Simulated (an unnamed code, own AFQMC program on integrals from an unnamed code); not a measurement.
# AlB (singlet): quantum Monte Carlo beside coupled cluster at distance B1–Al2 = 7.181 Å, cc-pVDZ, part 2 of 3

unnamed code, Gaussian basis, and an in-house AFQMC program on its integrals; all values are calculated; cc-pVDZ, frozen cores.

### Step 14. Phaseless AFQMC, CISD trial on RHF

It reads the integrals that the CCSD(T) run on this determinant wrote.

Started as:

```sh
afqmc ham --method phaseless --trial cisd --walkers 4000 --populations 20 --least-time 60 --time-step 0.005 --steps-per-block 50 --equilibration-blocks 40 --max-blocks 4000 --target-error 0.00029 --factor-cut 1e-05 --seed 2097 --release-times 0.24,0.51,0.99,1.62,2.4 --release-step 0.03 --release-every 3 --taylor-order 6
```

The log of the run:

```text
orbitals 26  electrons 3 3  factors 139 of 315
reference energy -266.26611309 Eh
CCSD correlation -0.22470561 Eh in 17 cycles, weight of the determinant in the CISD state 0.5085
energy of the start -266.490783 Eh
 block  time / (1/Eh)  mean weight  energy / Eh
     1     0.250  0.9999  -266.487126
     2     0.500  1.0000  -266.485803
     3     0.750  0.9999  -266.486015
     4     1.000  1.0001  -266.486653
     5     1.250  1.0000  -266.487597
     6     1.500  0.9998  -266.488952
     7     1.750  1.0000  -266.490412
     8     2.000  1.0000  -266.491187
     9     2.250  1.0000  -266.493221
    10     2.500  0.9999  -266.493800
    19     4.750  0.9999  -266.501130
    28     7.000  1.0000  -266.505550
    37     9.250  0.9998  -266.505105
    46    11.500  1.0002  -266.504132
    55    13.750  1.0003  -266.505804
    64    16.000  0.9999  -266.503371
    73    18.250  0.9999  -266.503071
    82    20.500  1.0000  -266.502603
    91    22.750  1.0001  -266.499262
   100    25.000  1.0000  -266.500834
   109    27.250  1.0000  -266.499667
   118    29.500  1.0005  -266.501712
   127    31.750  0.9999  -266.497278
   136    34.000  1.0000  -266.497398
   145    36.250  0.9997  -266.501011
   154    38.500  0.9998  -266.500057
   163    40.750  0.9997  -266.495161
   172    43.000  1.0001  -266.495482
   181    45.250  1.0001  -266.498925
   190    47.500  1.0003  -266.498922
   199    49.750  0.9998  -266.500064
   208    52.000  1.0002  -266.499253
   217    54.250  0.9999  -266.497508
   226    56.500  1.0003  -266.498205
   235    58.750  1.0000  -266.495712
   244    61.000  0.9997  -266.498447
   253    63.250  0.9998  -266.496688
   262    65.500  1.0000  -266.495264
   271    67.750  0.9999  -266.496947
   280    70.000  1.0001  -266.496568
   289    72.250  0.9998  -266.495692
   298    74.500  0.9998  -266.495430
   307    76.750  1.0002  -266.498148
   316    79.000  1.0004  -266.495141
   325    81.250  0.9999  -266.497320
   334    83.500  0.9996  -266.495597
   343    85.750  0.9998  -266.497199
   352    88.000  1.0001  -266.498133
   361    90.250  1.0003  -266.499019
   370    92.500  1.0003  -266.498365
   379    94.750  0.9999  -266.494669
error from the spread of 20 populations
released: time / (1/Eh)  energy / Eh  error  mean overlap
  0.24  -266.499644  0.000293  0.9993
  0.51  -266.500589  0.000242  0.9999
  0.99  -266.502149  0.000206  1.0005
  1.62  -266.504001  0.000248  1.0028
  2.40  -266.505494  0.000309  1.0067
energy -266.498731 +/- 0.000280 Eh
```

Energy -7251.7999 ± 0.0076 eV. The run doesn't count as converged. Caveats: constraint bias not in the error; halves of the run differ; other roots.

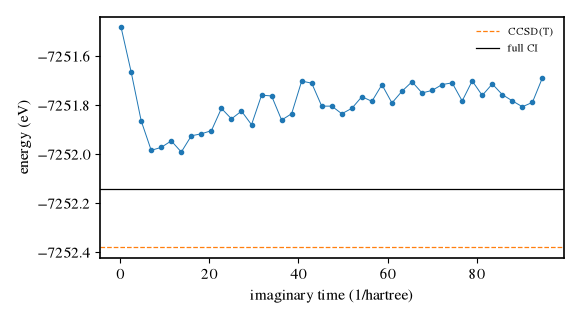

Block energies along the walk.

### Step 15. Phaseless AFQMC, first-order trial on RHF (settings varied)

It reads the integrals that the CCSD(T) run on this determinant wrote.

Started as:

```sh
afqmc ham --method phaseless --trial mp1 --walkers 80 --populations 1 --least-time 40 --time-step 0.005 --steps-per-block 10 --equilibration-blocks 120 --max-blocks 1200 --target-error 0.00116 --factor-cut 1e-05 --seed 8453 --release-times 0.5,1,2 --release-step 0.05 --release-every 20 --taylor-order 4
```

The log of the run:

```text
orbitals 26  electrons 3 3  factors 139 of 315
reference energy -266.26611309 Eh
CCSD correlation -0.22470561 Eh in 17 cycles, weight of the determinant in the CISD state 0.5085
energy of the start -266.452892 Eh
 block  time / (1/Eh)  mean weight  energy / Eh
     1     0.050  1.0007  -266.452902
     2     0.100  1.0002  -266.453270
     3     0.150  0.9996  -266.454075
     4     0.200  0.9996  -266.454768
     5     0.250  1.0005  -266.455110
     6     0.300  1.0002  -266.455586
     7     0.350  1.0006  -266.455705
     8     0.400  1.0005  -266.456600
     9     0.450  0.9999  -266.457415
    10     0.500  1.0001  -266.456649
    24     1.200  1.0004  -266.463031
    47     2.350  1.0000  -266.471916
    70     3.500  0.9990  -266.490828
    93     4.650  0.9991  -266.494342
   116     5.800  1.0003  -266.489449
   139     6.950  1.0010  -266.494449
   162     8.100  1.0002  -266.500816
   185     9.250  0.9999  -266.509993
   208    10.400  1.0022  -266.507749
   231    11.550  1.0002  -266.502897
   254    12.700  0.9991  -266.509940
   277    13.850  0.9994  -266.497523
   300    15.000  0.9988  -266.499301
   323    16.150  0.9999  -266.499878
   346    17.300  1.0003  -266.496602
   369    18.450  1.0007  -266.491092
   392    19.600  0.9986  -266.496104
   415    20.750  1.0009  -266.496802
   438    21.900  0.9994  -266.494421
   461    23.050  0.9997  -266.491713
   484    24.200  1.0007  -266.495253
   507    25.350  1.0003  -266.487995
   530    26.500  1.0002  -266.488073
   553    27.650  0.9996  -266.503638
   576    28.800  1.0001  -266.500854
   599    29.950  1.0013  -266.498612
   622    31.100  1.0000  -266.490843
   645    32.250  0.9995  -266.486835
   668    33.400  1.0009  -266.496009
   691    34.550  0.9999  -266.484418
   714    35.700  0.9998  -266.489618
   737    36.850  0.9995  -266.500941
   760    38.000  1.0006  -266.485860
   783    39.150  0.9972  -266.499582
   806    40.300  1.0019  -266.478741
   829    41.450  1.0014  -266.494958
   852    42.600  1.0022  -266.522150
   875    43.750  0.9979  -266.495267
   898    44.900  1.0012  -266.479282
blocks merged  error / Eh  count
     1  0.000307  800
     2  0.000413  400
     4  0.000546  200
     8  0.000676  100
    16  0.000828  50
    32  0.001037  25
    64  0.001202  12
released: time / (1/Eh)  energy / Eh  error  mean overlap
  0.50  -266.502294  0.001807  1.0059
  1.00  -266.504513  0.001875  1.0094
  2.00  -266.500432  0.002982  1.0432
energy -266.497317 +/- 0.001037 Eh
```

Energy -7251.7614 ± 0.0282 eV. The run doesn't count as converged. Caveats: constraint bias not in the error; error not settled; other roots.

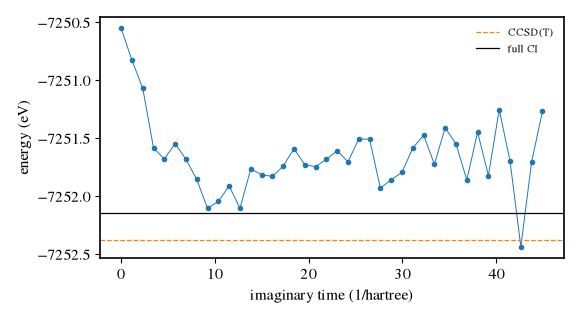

Block energies along the walk.

### Step 16. Free-projection AFQMC, single-determinant trial on RHF (settings varied)

It reads the integrals that the CCSD(T) run on this determinant wrote.

Started as:

```sh
afqmc ham --method free --trial hf --walkers 100 --time-step 0.08 --max-blocks 120 --target-error 0.00116 --factor-cut 1e-05 --seed 5812 --times 0.0,0.16,0.4,0.8,1.2 --taylor-order 8
```

The log of the run:

```text
orbitals 26  electrons 3 3  factors 139 of 315
reference energy -266.26611309 Eh
CCSD correlation -0.22470561 Eh in 17 cycles, weight of the determinant in the CISD state 0.5085
repeat  energy at the last time / Eh  error
    10  -266.494541  0.006990
    20  -266.499739  0.006525
    30  -266.495616  0.005509
    40  -266.494612  0.004855
    50  -266.495691  0.004242
    60  -266.492978  0.003810
    70  -266.493053  0.003400
    80  -266.493627  0.003340
    90  -266.493385  0.003031
   100  -266.493871  0.002913
   110  -266.493404  0.002738
   120  -266.493161  0.002585
time / (1/Eh)  energy / Eh  error  mean overlap
  0.00  -266.490962  0.002312  1.0000
  0.16  -266.490820  0.002286  1.0003
  0.40  -266.491839  0.002413  0.9995
  0.80  -266.493882  0.002539  1.0011
  1.20  -266.493161  0.002585  1.0081
energy -266.493161 +/- 0.002585 Eh
```

Hardware: 1 × NVIDIA H100 80GB HBM3 with 2 threads of AMD EPYC 7R13 (Zen 3), shared host.

Energy -7251.6483 ± 0.0703 eV. Caveats: remainder of the start not in the error; error above the target; other roots.

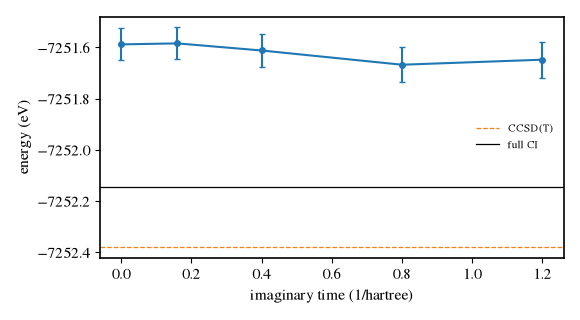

Energy against projection time, with error bars.

### Step 17. UHF

Contents of in.yaml:

```yaml
crystal:
  periodic: [false, false, false]
  atoms:
    - {symbol: B, position_ang: [0.000000, 0.000000, 0.000000]}
    - {symbol: Al, position_ang: [0.000000, 0.000000, 7.181000]}
basis:
  gaussian: {orbitals: cc-pVDZ}
magnetization: {spin_polarized: true, initial_magnetization: 0}
hamiltonian: {xc: hf}
output: {orbitals: {seedname: orbitals}}
```

Started as:

```sh
dft run in.yaml --threads 1 --pin off --events-out ev --progress --plain --max-ram 24576MiB --backend cuda --devices 0, --max-vram 18GiB
```

The log of the run (excerpt; [...] marks lines left out):

```text
Functional definition: HF
  name "HF"
  cite "Fock, Z. Phys. 61, 126 (1930) doi:10.1007/BF01340294"
  parent pbe
[...]
315 factors; integrals over basis functions are off by at most 1.0e-4 eV
[...]
mean field -7249.21038119 eV, -266.4035678175 hartree, gradient 5.8e-6 eV, S^2 1.021897; 9 other end points of the search recorded, 0 dependent functions left out
reference -7249.21038119 eV, -266.4035678175 hartree; 9, 9 occupied and 23, 23 virtual orbitals, 315 factors
Total energy: -7249.21038119 eV, -266.4035678175 hartree
```

It took 4.3 s on 1 × NVIDIA H100 80GB HBM3 with 1 thread of AMD EPYC 7R13 (Zen 3), shared host; peak host memory 1.5 GiB.

From the report: ⟨S²⟩ of the determinant 1.022 (pure singlet: 0.00). The determinant of HF (⟨S²⟩ 1.02) is far from a pure spin state, so its energy mixes those of several spin states; that is harmless only where they are near-degenerate.

### Step 18. CCSD(T) on UHF

in.yaml, as its differences from that of step 17:

```diff
@@ -8,3 +8,2 @@
 magnetization: {spin_polarized: true, initial_magnetization: 0}
-hamiltonian: {xc: hf}
-output: {orbitals: {seedname: orbitals}}
+correlation: {method: ccsd_t, electrons: outside_noble_gas, hamiltonian_folder: ham}
```

The command is unchanged.

The log of the run (excerpt; [...] marks lines left out):

```text
Functional definition: HF
  name "HF"
  cite "Fock, Z. Phys. 61, 126 (1930) doi:10.1007/BF01340294"
  parent pbe
[...]
315 factors; integrals over basis functions are off by at most 1.0e-4 eV
[...]
mean field -7249.21038119 eV, -266.4035678175 hartree, gradient 1.7e-6 eV, S^2 1.021897; 29 other end points of the search recorded, 0 dependent functions left out
[...]
6 core orbitals not correlated: weight in the atoms' cores, before any rotation towards them, 1.000 or more for the frozen orbitals, at most 0.000 for the correlated occupied ones
reference -7249.21038119 eV, -266.4035678175 hartree; 3, 3 occupied and 23, 23 virtual orbitals, 315 factors
second order -1.82584954 eV of doubles, -0.00000000 eV of singles
cycle   1  -2.87696126 eV  change   -5.4e-7 eV  update   4.3e-6
perturbative correction -0.04051493 eV, -0.0014888963 hartree
Total energy: -7252.12785738 eV, -266.5107830900 hartree
```

It took 11 s on 1 × NVIDIA H100 80GB HBM3 with 1 thread of AMD EPYC 7R13 (Zen 3), shared host; peak host memory 1.5 GiB.

From the report: ⟨S²⟩ of the determinant 1.022 (pure singlet: 0.00); correlation -2.9175 eV; T1 0.013; largest double amplitude 0.13. The determinant of CCSD(T) (⟨S²⟩ 1.02) is far from a pure spin state, so its energy mixes those of several spin states; high orders of coupled cluster remove much of that, low ones don't.

This run also writes the integrals to the folder ham.

### Step 19. Full CI

Contents of in.yaml:

```yaml
hamiltonian:
  integrals:
    folder: ../ham
correlation: {method: fci}
```

The command is unchanged.

The log of the run:

```text
Functional definition: HF
  name "HF"
  cite "Fock, Z. Phys. 61, 126 (1930) doi:10.1007/BF01340294"
  parent pbe
  exchange = exact_x
  correlation = 0
reference -7249.21038119 eV, -266.4035678175 hartree; 3, 3 occupied and 23, 23 virtual orbitals, 315 factors
state -7252.14877506 eV, -266.5115518004 hartree
Total energy: -7252.14877506 eV, -266.5115518004 hartree
```

It took 7.5 s on 1 × NVIDIA H100 80GB HBM3 with 1 thread of AMD EPYC 7R13 (Zen 3), shared host; peak host memory 1.5 GiB.

From the report: 1,689,856 determinants.

### Step 20. Full CI (triplet)

Contents of in.yaml:

```yaml
crystal:
  periodic: [false, false, false]
  atoms:
    - {symbol: B, position_ang: [0.000000, 0.000000, 0.000000]}
    - {symbol: Al, position_ang: [0.000000, 0.000000, 7.181000]}
basis:
  gaussian: {orbitals: cc-pVDZ}
magnetization: {spin_polarized: false, initial_magnetization: 2}
correlation: {method: fci, electrons: outside_noble_gas}
```

Same command.

The log of the run (excerpt; [...] marks lines left out):

```text
Functional definition: HF
  name "HF"
  cite "Fock, Z. Phys. 61, 126 (1930) doi:10.1007/BF01340294"
  parent pbe
[...]
528 factors; integrals over basis functions are off by at most 5.9e-8 eV
[...]
mean field -7249.02689770 eV, -266.3968249235 hartree, gradient 5.4e-11 eV, S^2 2.000000; 22 other end points of the search recorded, 0 dependent functions left out
[...]
determinant -7249.01956592 eV, -266.3965554855 hartree, with singles and doubles -7252.07431105 eV, -266.5088152984 hartree
6 core orbitals not correlated: weight in the atoms' cores, before any rotation towards them, 1.000 or more for the frozen orbitals, at most 0.000 for the correlated occupied ones
reference -7249.02689770 eV, -266.3968249235 hartree; 4, 2 occupied and 22, 24 virtual orbitals, 528 factors
state -7252.14863507 eV, -266.5115466561 hartree
Total energy: -7252.14863507 eV, -266.5115466561 hartree
```

Run time: 12 s. Hardware: 1 × NVIDIA H100 80GB HBM3 with 1 thread of AMD EPYC 7R13 (Zen 3), shared host; peak host memory 1.5 GiB.

From the report: 1,689,856 determinants, symmetry B2.

(Part 2 of 3 ends here.)
